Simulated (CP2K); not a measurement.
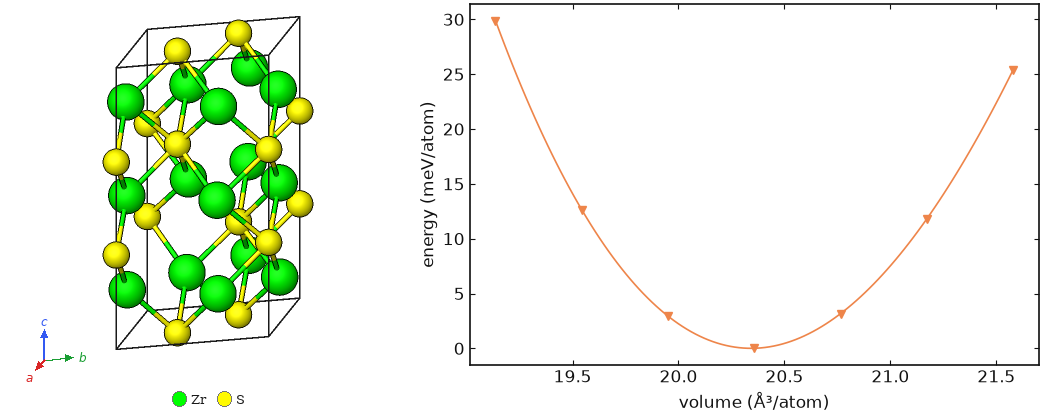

The picture above shows the energy against volume for Zr₃S₂, space group R32 (No. 155). The conventional cell is drawn beside the plot.

Cell as given: a = 4.837 Å, b = 4.837 Å, c = 4.837 Å, α = 73.75°, β = 73.75°, γ = 73.75°; 5 atoms.

How it was computed, with CP2K 2026.2: DFT in Gaussian orbitals with a plane-wave density, no spin polarisation; energies at scaled volumes of the given cell, shape and fractions fixed, counted from the fit's minimum, third-order Birch-Murnaghan fit. Level: PBE.

k mesh 6×6×6; occupations Fermi–Dirac; smearing width 0.05 eV; potentials GTH PBE with UZH TZVP basis; density cutoff 6123 eV; program settings ngrids 4, basis sets Zr TZVP-MOLOPT-PBE-GTH-q12, basis sets S TZVP-MOLOPT-PBE-GTH-q6, cutoff ry 450 Ry, rel cutoff ry 60 Ry.

### What equilibrium volume and bulk modulus follow from the curve?

A third-order Birch–Murnaghan fit gives V0 = 20.34 Å³/atom, B0 = 120 GPa and B′ = 4.3.

Keep in mind: shape and atomic fractions are frozen while scaling, which makes layered, chain and framework solids too stiff.

The PBE equation of state behind this (5 atoms in its input) took 6.7 min (wall time) on 3 threads of Arm Neoverse V1. The host was shared with other jobs.
